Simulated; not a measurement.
**CH4BrGe radical: a spread of methods and bases**

How do the results and run time of CH4BrGe radical respond when the settings are drawn wide?

Method: the settings change from run to run; program: unnamed code, Gaussian basis.

## 1. The relaxed structure

The geometry comes from an earlier relaxation with PBE0-D4 in a triple-zeta def2 set; it is a stationary point, not always the lowest conformer.

SMILES `[CH3][GeH][Br]`, 7 atoms, charge 0, spin multiplicity 2.

Atoms are counted from 1 here; the program's logs count them from 0.

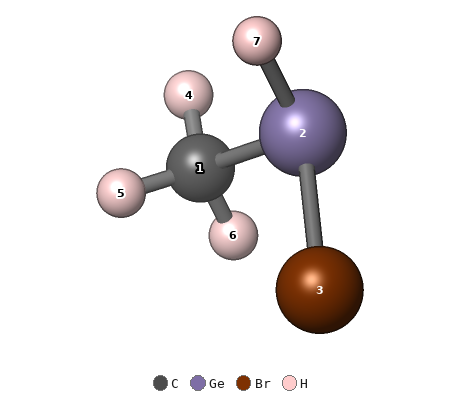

The geometry (carbon dark grey, germanium purple, bromine brown, hydrogen pink); atoms are numbered from 1 in the order of the file.

As a file:

```
C    -0.67020    0.49092   -0.36395
Ge    0.98336   -0.54495   -0.20282
Br    0.55543   -2.33706    1.21134
H    -0.49488    1.36124   -0.99807
H    -0.97618    0.82026    0.63116
H    -1.45610   -0.12534   -0.79828
H     2.11978    0.26692    0.47493
```

## 2. B3LYP/cc-pVTZ-DK

This run has atoms shaken by 0.15 Å, D3(BJ) with three-body dispersion.

Input file in.yaml:

```yaml
crystal:
  periodic: [false, false, false]
  atoms:
    - {symbol: C, position_ang: [-0.665766, 0.701303, -0.267684]}
    - {symbol: Ge, position_ang: [1.158998, -0.712416, -0.243463]}
    - {symbol: Br, position_ang: [0.497747, -2.464391, 1.207340]}
    - {symbol: H, position_ang: [-0.531892, 1.253020, -0.802120]}
    - {symbol: H, position_ang: [-0.855140, 0.695316, 0.602102]}
    - {symbol: H, position_ang: [-1.479932, -0.087414, -0.990826]}
    - {symbol: H, position_ang: [1.913611, 0.253877, 0.374428]}
basis:
  gaussian: {orbitals: cc-pVTZ-DK}
magnetization: {spin_polarized: true, initial_magnetization: 1}
hamiltonian: {xc: {name: B3LYP}, dispersion: d3bjatm}
output: {forces: true}
```

Command:

```console
$ dft run in.yaml --threads 4 --pin off --events-out ev --progress --plain --max-ram 10444MiB
```

Output, shortened:

```text
Functional definition: B3LYP
  name "B3LYP"
  cite "Stephens, Devlin, Chabalowski & Frisch, J. Phys. Chem. 98, 11623 (1994) doi:10.1021/j100096a001"
  cite "Becke, Phys. Rev. A 38, 3098 (1988) doi:10.1103/PhysRevA.38.3098"
  cite "Lee, Yang & Parr, Phys. Rev. B 37, 785 (1988) doi:10.1103/PhysRevB.37.785"
  cite "Vosko, Wilk & Nusair, Can. J. Phys. 58, 1200 (1980) doi:10.1139/p80-159"
[...]
1227 factors; their error is unknown
[...]
mean field -129132.33515158 eV, -4745.5257877799 hartree, gradient 3.7e-5 eV, S^2 0.753984; 0 other end points of the search recorded, 0 dependent functions left out
[...]
reference -129132.33539601 eV, -4745.5257967628 hartree; 39, 38 occupied and 133, 134 virtual orbitals, 1227 factors
Total energy: -129132.61595962 eV, -4745.5361072853 hartree
Relativity: scalar
Atom 0 at    -0.665766     0.701303    -0.267684 Å, force    -3.509556   -24.378854     3.452995 eV/Å
Atom 1 at     1.158998    -0.712416    -0.243463 Å, force    -4.222786    -1.116064    -1.766540 eV/Å
Atom 2 at     0.497747    -2.464391     1.207340 Å, force     0.255504     0.251698    -0.091204 eV/Å
Atom 3 at    -0.531892     1.253020    -0.802120 Å, force     5.153448    20.185660   -17.702848 eV/Å
Atom 4 at    -0.855140     0.695316     0.602102 Å, force    -2.672882     0.511935    11.303782 eV/Å
Atom 5 at    -1.479932    -0.087414    -0.990826 Å, force     1.973271     2.202788     2.605212 eV/Å
Atom 6 at     1.913611     0.253877     0.374428 Å, force     3.023001     2.342837     2.198604 eV/Å
Dipole moment:     0.126838     0.317877    -0.216386 e Å
```

It took 1.8 s on 4 threads of AMD EPYC 9R45, shared host; peak memory 0.67 GiB.

Largest force 27.339 eV/Å, dipole 1.94 D, ⟨S²⟩ 0.754.

## 3. PBE0-DH/def2-TZVP

Set apart from the defaults: atoms shaken by 0.03 Å, relativity set to scalar.

Input file in.yaml:

```yaml
crystal:
  periodic: [false, false, false]
  atoms:
    - {symbol: C, position_ang: [-0.632560, 0.464261, -0.376740]}
    - {symbol: Ge, position_ang: [0.995309, -0.549138, -0.241528]}
    - {symbol: Br, position_ang: [0.565092, -2.357266, 1.208606]}
    - {symbol: H, position_ang: [-0.464922, 1.379179, -1.009414]}
    - {symbol: H, position_ang: [-0.975426, 0.808610, 0.596528]}
    - {symbol: H, position_ang: [-1.446760, -0.116549, -0.771451]}
    - {symbol: H, position_ang: [2.133031, 0.235994, 0.474122]}
basis:
  gaussian: {orbitals: def2-TZVP}
magnetization: {spin_polarized: true, initial_magnetization: 1}
hamiltonian: {xc: {name: PBE0-DH}, pseudopotentials: {relativity: scalar}}
output: {forces: true}
```

The command is unchanged.

Output, shortened:

```text
Functional definition: PBE0-DH
  name "PBE0-DH"
  cite "Brémond & Adamo, J. Chem. Phys. 135, 024106 (2011) doi:10.1063/1.3604569"
  cite "Perdew, Burke & Ernzerhof, Phys. Rev. Lett. 77, 3865 (1996) doi:10.1103/PhysRevLett.77.3865"
[...]
1044 factors; integrals over basis functions are off by at most 1.1e-3 eV
[...]
mean field -128783.83586501 eV, -4732.7186752198 hartree, gradient 8.3e-6 eV, S^2 0.753187; 0 other end points of the search recorded, 0 dependent functions left out
19 core orbitals not correlated: weight in the atoms' cores, before any rotation towards them, 1.000 or more for the frozen orbitals, at most 0.000 for the correlated occupied ones
reference -128783.83588314 eV, -4732.7186758861 hartree; 20, 19 occupied and 112, 113 virtual orbitals, 1044 factors
second order -22.67557705 eV of doubles, -0.00000000 eV of singles
[...]
Total energy: -128786.67033027 eV, -4732.8228398970 hartree
Relativity: scalar
Atom 0 at    -0.632560     0.464261    -0.376740 Å, force    -0.041367     1.355968    -0.383578 eV/Å
Atom 1 at     0.995309    -0.549138    -0.241528 Å, force     0.192105    -0.402133     0.750586 eV/Å
Atom 2 at     0.565092    -2.357266     1.208606 Å, force     0.107868     0.467720    -0.437058 eV/Å
Atom 3 at    -0.464922     1.379179    -1.009414 Å, force    -0.163728    -0.991676     0.510673 eV/Å
Atom 4 at    -0.975426     0.808610     0.596528 Å, force     0.273081     0.000572     0.207047 eV/Å
Atom 5 at    -1.446760    -0.116549    -0.771451 Å, force    -0.138080    -0.287509    -0.419973 eV/Å
Atom 6 at     2.133031     0.235994     0.474122 Å, force    -0.229880    -0.142942    -0.227697 eV/Å
Dipole moment:    -0.095762     0.473151    -0.296074 e Å
```

Wall time 3.8 s (4 threads of AMD EPYC 9R45, shared host); peak memory 0.87 GiB.

Largest force 1.410 eV/Å, dipole 2.72 D, ⟨S²⟩ 0.753.

## 4. revPBE/def2-mTZVP

Options: multiplicity 4, D3(BJ) with three-body dispersion.

Input file in.yaml:

```yaml
crystal:
  periodic: [false, false, false]
  atoms:
    - {symbol: C, position_ang: [-0.670201, 0.490923, -0.363954]}
    - {symbol: Ge, position_ang: [0.983361, -0.544949, -0.202820]}
    - {symbol: Br, position_ang: [0.555428, -2.337064, 1.211340]}
    - {symbol: H, position_ang: [-0.494884, 1.361244, -0.998072]}
    - {symbol: H, position_ang: [-0.976179, 0.820264, 0.631155]}
    - {symbol: H, position_ang: [-1.456101, -0.125338, -0.798284]}
    - {symbol: H, position_ang: [2.119776, 0.266921, 0.474935]}
basis:
  gaussian: {orbitals: def2-mTZVP}
magnetization: {spin_polarized: true, initial_magnetization: 3}
hamiltonian: {xc: {name: revPBE}, dispersion: d3bjatm}
output: {forces: true}
```

The command is unchanged.

Output, shortened:

```text
Functional definition: revPBE
  name "revPBE"
  cite "Zhang & Yang, Phys. Rev. Lett. 80, 890 (1998) doi:10.1103/PhysRevLett.80.890"
  cite "Perdew, Burke & Ernzerhof, Phys. Rev. Lett. 77, 3865 (1996) doi:10.1103/PhysRevLett.77.3865"
[...]
1069 factors; their error is unknown
[...]
mean field -127650.86118807 eV, -4691.0826238002 hartree, gradient 1.4e-5 eV, S^2 3.752419; 6 other end points of the search recorded, 0 dependent functions left out
[...]
reference -127650.86123525 eV, -4691.0826255339 hartree; 40, 37 occupied and 63, 66 virtual orbitals, 1069 factors
Total energy: -127651.20393074 eV, -4691.0952193609 hartree
Atom 0 at    -0.670201     0.490923    -0.363954 Å, force    -0.972164     1.310536    -0.152803 eV/Å
Atom 1 at     0.983361    -0.544949    -0.202820 Å, force     1.661915     2.093636    -2.884734 eV/Å
Atom 2 at     0.555428    -2.337064     1.211340 Å, force    -0.962475    -3.988950     2.929021 eV/Å
Atom 3 at    -0.494884     1.361244    -0.998072 Å, force    -0.019231     0.163210    -0.133602 eV/Å
Atom 4 at    -0.976179     0.820264     0.631155 Å, force    -0.065399     0.024654     0.274823 eV/Å
Atom 5 at    -1.456101    -0.125338    -0.798284 Å, force    -0.053918    -0.336065    -0.124754 eV/Å
Atom 6 at     2.119776     0.266921     0.474935 Å, force     0.411272     0.732979     0.092050 eV/Å
Dipole moment:    -0.269940     0.209318     0.013008 e Å
```

Run time: 1.1 s. Hardware: 4 threads of AMD EPYC 9R45, shared host.

Largest force 5.042 eV/Å, dipole 1.64 D, ⟨S²⟩ 3.752.

## 5. CAM-B3LYP/def2-TZVPD

Set apart from the defaults: atoms shaken by 0.03 Å, high accuracy.

Input file in.yaml:

```yaml
crystal:
  periodic: [false, false, false]
  atoms:
    - {symbol: C, position_ang: [-0.650768, 0.474302, -0.378326]}
    - {symbol: Ge, position_ang: [0.952496, -0.524824, -0.187512]}
    - {symbol: Br, position_ang: [0.624646, -2.319497, 1.245059]}
    - {symbol: H, position_ang: [-0.497477, 1.371372, -0.917099]}
    - {symbol: H, position_ang: [-0.970930, 0.799562, 0.576492]}
    - {symbol: H, position_ang: [-1.439070, -0.141425, -0.792275]}
    - {symbol: H, position_ang: [2.071500, 0.272459, 0.471342]}
basis:
  gaussian: {orbitals: def2-TZVPD}
magnetization: {spin_polarized: true, initial_magnetization: 1}
hamiltonian: {xc: {name: CAM-B3LYP}}
accuracy: high
output: {forces: true}
```

The command is unchanged.

Output, shortened:

```text
Functional definition: CAM-B3LYP
  name "CAM-B3LYP"
  cite "Yanai, Tew & Handy, Chem. Phys. Lett. 393, 51 (2004) doi:10.1016/j.cplett.2004.06.011"
  cite "Iikura, Tsuneda, Yanai & Hirao, J. Chem. Phys. 115, 3540 (2001) doi:10.1063/1.1383587"
  cite "Becke, Phys. Rev. A 38, 3098 (1988) doi:10.1103/PhysRevA.38.3098"
  cite "Lee, Yang & Parr, Phys. Rev. B 37, 785 (1988) doi:10.1103/PhysRevB.37.785"
  cite "Vosko, Wilk & Nusair, Can. J. Phys. 58, 1200 (1980) doi:10.1139/p80-159"
[...]
  # Exact exchange under (alpha + beta erf(omega r))/r, Becke's under what is left of 1/r.
[...]
2860 factors; integrals over basis functions are off by at most 4.8e-9 eV
610 factors; integrals over basis functions are off by at most 1.3e-9 eV
[...]
mean field -127673.49295941 eV, -4691.9143260567 hartree, gradient 1.8e-8 eV, S^2 0.752225; 0 other end points of the search recorded, 0 dependent functions left out
[...]
reference -127673.49298017 eV, -4691.9143268196 hartree; 39, 38 occupied and 145, 146 virtual orbitals, 2860 factors
Total energy: -127673.49298017 eV, -4691.9143268196 hartree
Atom 0 at    -0.650768     0.474302    -0.378326 Å, force    -0.667071    -0.521181     0.039563 eV/Å
Atom 1 at     0.952496    -0.524824    -0.187512 Å, force     0.767408    -0.594885    -0.186515 eV/Å
Atom 2 at     0.624646    -2.319497     1.245059 Å, force    -0.111284    -0.079494     0.054406 eV/Å
Atom 3 at    -0.497477     1.371372    -0.917099 Å, force     0.203517     0.739289    -1.009047 eV/Å
Atom 4 at    -0.970930     0.799562     0.576492 Å, force    -0.360811     0.156541     1.259816 eV/Å
Atom 5 at    -1.439070    -0.141425    -0.792275 Å, force    -0.096994     0.059376    -0.283578 eV/Å
Atom 6 at     2.071500     0.272459     0.471342 Å, force     0.265235     0.240354     0.125355 eV/Å
Dipole moment:    -0.126204     0.451197    -0.255888 e Å
```

Wall time 7 s (4 threads of AMD EPYC 9R45, shared host); peak memory 1.6 GiB.

Largest force 1.320 eV/Å, dipole 2.56 D, ⟨S²⟩ 0.752.

(Continued in part 2 of 2.)
